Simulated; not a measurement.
# From LDA to G0W0: LiMgN (Pnma)

Wanted: the gap of LiMgN (Pnma) with a many-body correction, and the time that it takes.

Main program and level: unnamed code; LDA, then G0W0 on it, plane waves, PAW.

## (1) Starting point

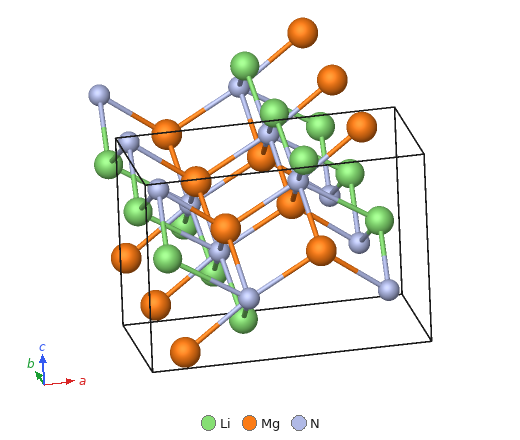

The cell as given, slightly off an axis (lithium green, magnesium orange, nitrogen light blue). 1×3×1 cells are drawn.

The cell and positions come from the Crystallography Open Database and are kept as given unless a step says otherwise. The default PAW set here is soft_2. Its files were made with PBE.

## (2) Bands along the symmetry lines

Levels along a band path and on the mesh show where this functional puts the band edges.

This step: DFT, LDA, plane waves, PAW.

Input file input.yaml:

```yaml
crystal:
  lattice:
    - [7.1586, 0.0, 0.0]
    - [0.0, 3.50691, 0.0]
    - [0.0, 0.0, 5.01424]
  atoms:
    - { symbol: Li, position: [0.0948, 0.25, 0.5281] }
    - { symbol: Li, position: [0.4052, 0.75, 0.0281] }
    - { symbol: Li, position: [0.5948, 0.25, 0.9719] }
    - { symbol: Li, position: [0.9052, 0.75, 0.4719] }
    - { symbol: Mg, position: [0.1442, 0.25, 0.0203] }
    - { symbol: Mg, position: [0.3558, 0.75, 0.5203] }
    - { symbol: Mg, position: [0.6442, 0.25, 0.4797] }
    - { symbol: Mg, position: [0.8558, 0.75, 0.9797] }
    - { symbol: "N", position: [0.3792, 0.25, 0.269] }
    - { symbol: "N", position: [0.1208, 0.75, 0.769] }
    - { symbol: "N", position: [0.8792, 0.25, 0.231] }
    - { symbol: "N", position: [0.6208, 0.75, 0.731] }
kpoints:
  mp_grid: { grid: [4, 6, 6] }
  band_path:
    path:
      - [[0.0, 0.0, 0.0], [0.5, 0.0, 0.0], [0.5, 0.5, 0.0], [0.0, 0.5, 0.0], [0.0, 0.0, 0.0], [0.0, 0.0, 0.5], [0.5, 0.0, 0.5], [0.5, 0.5, 0.5], [0.0, 0.5, 0.5], [0.0, 0.0, 0.5]]
      - [[0.5, 0.0, 0.0], [0.5, 0.0, 0.5]]
      - [[0.0, 0.5, 0.0], [0.0, 0.5, 0.5]]
      - [[0.5, 0.5, 0.0], [0.5, 0.5, 0.5]]
    npoints: 10
hamiltonian:
  xc: lda
scf:
  occupations: { method: fermi_dirac, width: 0.02 }
  n_extra_bands: 8
output:
  eigenvalues: true
  write_density: true
  write_potential: true
  elf: true
  volumetric_format: npy
```

Command:

```sh
dft run input.yaml --threads 3 --pin off --max-ram 92160MiB --backend cuda --events-out ev --progress --plain --runs-dir out --devices 1 --max-vram 13GiB
```

Numbers of over 12 decimals in the logs are rounded to 6 here.

The program printed:

```text
scf.n_extra_bands = 8 over 36 filled bands (N_el = 72.0): the run solves 44 bands
GPUs: using 1 of 1 available (devices: 1).
Engine: dft, x86_64-unknown-linux-gnu
Pseudopotentials: kind: paw
Pseudopotential: Li, paw, valence charge 3, recommended cutoff 420 eV (normal), Li.paw
Pseudopotential: Mg, paw, valence charge 10, recommended cutoff 420 eV (normal), Mg.paw
Pseudopotential: N, paw, valence charge 5, recommended cutoff 420 eV (normal), N.paw
Functional definition: SPW92
  exchange = slater_x
  correlation = pw_c
device memory: the entry about to start is reckoned to put 3.7 GiB on a device that reports 34.7 GiB free (of which the cap on the GPU budget leaves the run 13.0 GiB)
GPU FFT provider: cuFFT
GPU libraries: cuBLAS 13.8.2, cuFFT 12.4.0, cuSOLVER 12.3.4
Crystal: 12 atoms, lattice volume = 125.880 Å³
Basis set: ecut = 420 eV, 2469 PW (Γ)
Bands: 44, of which v1, the nominal top of the filled ones, is band 36 counted from 1 (35 counted from 0)
Symmetry: 8 space group operations
Space group: Pnma (ITA 62), of the structure as read, at distance tolerance 5.0e-5 Å
k-points: 48 of 144
Non-local potential: Li, projectors of the file, l = 0: 3, l = 1: 2, l = 2: 1
Non-local potential: Mg, projectors of the file, l = 0: 3, l = 1: 2, l = 2: 1
Non-local potential: N, projectors of the file, l = 0: 2, l = 1: 2, l = 2: 1
PAW form: soft (Blöchl's): semilocal exchange-correlation on the pseudo side does not see the compensation charge
PAW frozen core: Mg, regenerated for the run's functional, and the local potential with it (the file was generated under x = pbe(κ = 0.804, μ = 0.219515), c = pbe(β = 0.066725))
PAW frozen core: N, regenerated for the run's functional, and the local potential with it (the file was generated under x = pbe(κ = 0.804, μ = 0.219515), c = pbe(β = 0.066725))
PAW one-centre angular grid: Li, 110 points (default); XC on 64 Gauss nodes
PAW one-centre angular grid: Mg, 110 points (default); XC on 64 Gauss nodes
PAW one-centre angular grid: N, 110 points (default); XC on 64 Gauss nodes
Initial density: superposition of atomic densities (neutral atoms: chi_scale 0, normalization atom), corrected by the library's trained network
Initial wavefunctions: pseudopotential atomic-orbital guess
GPU buffer pool allocated for 41472 grid points (all kernels)
GPU transforms: local potential and band sums: pruned to the plane-wave sphere, on 48×24×36
Functional: x = slater, c = lda
SCF iter   1: F=—  HF=-9917.817348 eV  |F-HF|=—  |Δ(HF+E_count)|=         —  Δρ=1.10e-2  dr2=1.35e-1  ethr=1.77e-3  ⟨swp⟩=9.4  Hψ=9096  notcnv=0
preconditioner: auto → Resta (q_TF=auto, 2.486 Å⁻¹)  ε∞=4.4  [insulator: Δε(μ)=2.198 eV  Ē_g=10.159 eV  σ=0.020 eV  W_gap=1.00  n_scr=32 (ndim 8)  ℏωp=18.7 eV  f_vac=0.000  D(μ)=0.00/eV (n_scr^D=0)  ε∞_Penn≈4.4]
SCF iter   2: F=—  HF=-9917.755939 eV  |F-HF|=—  |Δ(HF+E_count)|=   6.14e-2  Δρ=3.75e-3  dr2=5.87e-3  ethr=1.87e-4  ⟨swp⟩=3.0  Hψ=4382  notcnv=0  defer=192
SCF iter   3: F=—  HF=-9917.750225 eV  |F-HF|=—  |Δ(HF+E_count)|=   5.71e-3  Δρ=1.30e-3  dr2=1.90e-3  ethr=8.15e-6  ⟨swp⟩=2.0  Hψ=3840  notcnv=0  defer=192
SCF iter   4: F=—  HF=-9917.749774 eV  |F-HF|=—  |Δ(HF+E_count)|=   4.51e-4  Δρ=3.97e-4  dr2=1.19e-4  ethr=2.64e-6  ⟨swp⟩=2.0  Hψ=3456  notcnv=0  defer=192
SCF iter   5: F=—  HF=-9917.749495 eV  |F-HF|=—  |Δ(HF+E_count)|=   2.79e-4  Δρ=5.67e-5  dr2=4.57e-6  ethr=1.66e-7  ⟨swp⟩=2.0  Hψ=2688  notcnv=0  defer=192
SCF iter   6: F=—  HF=-9917.749833 eV  |F-HF|=—  |Δ(HF+E_count)|=   3.37e-4  Δρ=1.37e-5  dr2=3.21e-7  ethr=6.35e-9  ⟨swp⟩=2.0  Hψ=3458  notcnv=0  defer=192
SCF iter   7: F=-9917.749833 eV  HF=-9917.749833 eV  |F-HF|=7.09e-11  |Δ(HF+E_count)|=   3.03e-8  Δρ=1.82e-6  dr2=4.81e-9  ethr=1.39e-10  ⟨swp⟩=7.7  Hψ=5769  notcnv=0
SCF 1 converged in 7 iterations: F = -9917.749833 eV  dr2 = 4.81e-9
  greatest PAW one-centre occupation: 1.000 electrons in one spin orbital (limit 2), on the Mg atom at site 5 (counted from 0), in its partial waves of l = 1
device memory: the entry about to start is reckoned to put 2.0 GiB on a device that reports 34.7 GiB free (of which the cap on the GPU budget leaves the run 13.0 GiB)
NSCF: frozen V_eff on 124 k-points
SCF converged after 7 iterations
Free energy (F): -9917.749833 eV
Harris-Foulkes:  -9917.749833 eV  (|F-HF|=7.09e-11)
Internal energy: -9917.749833 eV  (E = F + TS)
E sigma→0 (E₀):  -9917.749833 eV
Fermi energy:    6.899860 eV
--- Per-component energies (eV) ---
  E_band       = -1607.648375
  E_kinetic    = 918.420067
  E_local      = -7385.491946  (includes V_loc(G=0)·N_el)
  E_nonlocal   = 438.287553
  E_hartree    = 2585.330720
  E_xc         = -402.179783
  E_vxc        = -517.884671  (∫ρ·V_xc dr)
  E_paw        = -1626.322693  (= ΣΔE_a)
  E_vpaw       = -231.640191  (= ΣTr[D̂ρ^β])
  E_aug_tail   = 0.000385  (compensation charges beyond the density's cutoff)
  E_ewald      = -4446.716229
  E_core_change = 0.922094  (= ΣΔE_core)
  E_smearing   = -0.000000  (= −TS)
  E_closure    = -0.000000  (closes the sum)
  Σ components = -9917.749833   (vs F -9917.749833, Δ=0.00e0)
--- Band table (eV; the first three rows and the last of 48) ---
  k-point 0: bands = [... 32 lower, 5.3750, 5.6401, 5.6422, 5.7224, 8.0695, 8.0942, 11.1678, 11.3582, ... 4 higher]
  k-point 1: bands = [... 32 lower, 5.2791, 5.3677, 5.5266, 5.6123, 8.3421, 8.5565, 11.2466, 11.5516, ... 4 higher]
  k-point 2: bands = [... 32 lower, 5.2351, 5.2363, 5.3298, 5.3419, 9.0203, 9.3239, 11.4588, 11.9595, ... 4 higher]
  k-point 47: bands = [... 32 lower, 4.8451, 4.8451, 4.8451, 4.8451, 11.0301, 11.0301, 11.0301, 11.0301, ... 4 higher]
```

It took 7.9 s on 1 × NVIDIA H100 80GB HBM3 (shared by 6 runs) with 3 threads of AMD EPYC 7R13 (Zen 3), shared host; peak memory 1 GiB.

This step gave:

```yaml
filled_bands: 36
gap: 2.347 eV
valence_top_at: Γ
conduction_bottom_at: Γ
least_direct_gap: 2.347 eV
```

Over mesh and path the gap is 2.347 eV, direct, at k = Γ.

Electronic bands along the path, in eV, zero at the top of the highest nominally filled band:

```
    point  band 33  band 34  band 35  band 36  band 37  band 38  band 39  band 40
        Γ    -0.35    -0.08    -0.08     0.00     2.35     2.37     5.45     5.64
        X    -0.52    -0.52    -0.06    -0.06     3.96     3.96     3.97     3.97
        S    -1.17    -1.17    -1.17    -1.17     3.77     3.77     3.77     3.77
        Y    -1.28    -1.28    -0.49    -0.49     2.39     2.39     5.65     5.65
        Γ    -0.35    -0.08    -0.08     0.00     2.35     2.37     5.45     5.64
        Z    -0.43    -0.43    -0.35    -0.35     3.86     3.86     5.98     5.98
        U    -0.59    -0.59    -0.46    -0.46     4.57     4.57     5.34     5.34
        R    -0.88    -0.88    -0.88    -0.88     5.31     5.31     5.31     5.31
        T    -0.50    -0.50    -0.40    -0.40     4.57     4.57     5.90     5.90
        Z    -0.43    -0.43    -0.35    -0.35     3.86     3.86     5.98     5.98
jump to X    -0.52    -0.52    -0.06    -0.06     3.96     3.96     3.97     3.97
        U    -0.59    -0.59    -0.46    -0.46     4.57     4.57     5.34     5.34
jump to Y    -1.28    -1.28    -0.49    -0.49     2.39     2.39     5.65     5.65
        T    -0.50    -0.50    -0.40    -0.40     4.57     4.57     5.90     5.90
jump to S    -1.17    -1.17    -1.17    -1.17     3.77     3.77     3.77     3.77
        R    -0.88    -0.88    -0.88    -0.88     5.31     5.31     5.31     5.31
```

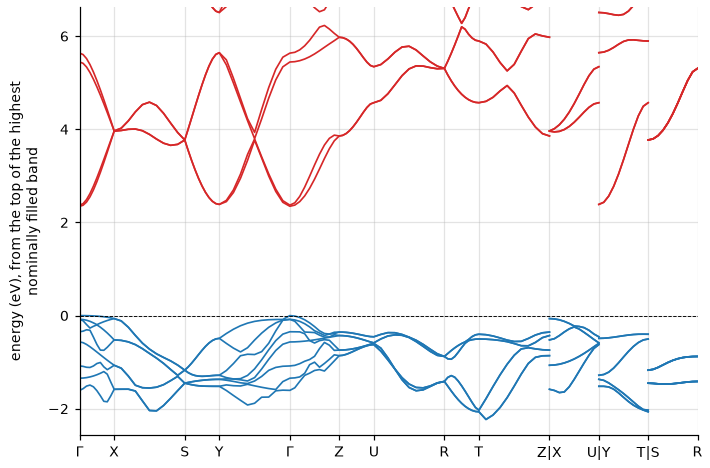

Electronic bands along the path; lines of filled and empty bands in two colours.

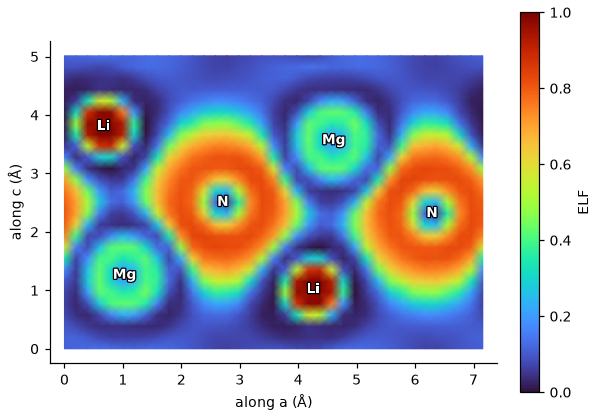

ELF in the ac plane at fractional y = 0.250, with atoms of Li and Mg and N within 0.2 Å of it. It is the smooth field of the valence electrons, not physical close to the nuclei. The map starts off the cell's origin, so that atoms lie inside it.

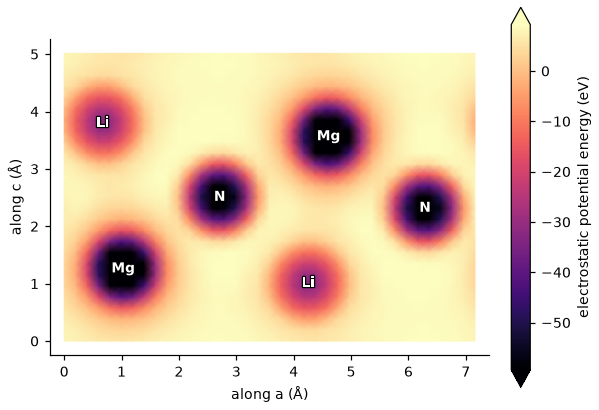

Electrostatic potential energy in the ac plane at fractional y = 0.250, with atoms of Li and Mg and N within 0.2 Å of it. With pseudopotentials it is smooth inside the atoms' cores, unlike the true potential. The map starts off the cell's origin, so that atoms lie inside it.

[end of part 1 of 2]

[Paths, hosts, dates, memory and timing lines, banners, echoed tables and standing remarks are left out of the program output.]

[Logs are printed without paths, hosts, clocks, repeated set-up lines and the standing remarks that a program may print on its own settings, such as how far it seeks lower states.]

[Runs of the session that timed out or met a known fault of the program may be left out.]

[Cells called generated may have been cut or substituted from an entry of the Crystallography Open Database or the Materials Project.]

[Hosts, paths, dates, database ids (printed as entryN), source tags and the programs' standing remarks are cut or masked in the printed files.]

[Where an RPA ε∞ is given, it is that of the G0W0 mesh and is not shown converged in it. Names of k-points follow the symmetry that the program found, which can be lower than the space group named. Band edges on a path are those of the sampled points; other points can move an edge, and change direct to indirect where valleys lie close.]

[Hybrid gaps are those of their k-mesh and are not shown converged in it.]
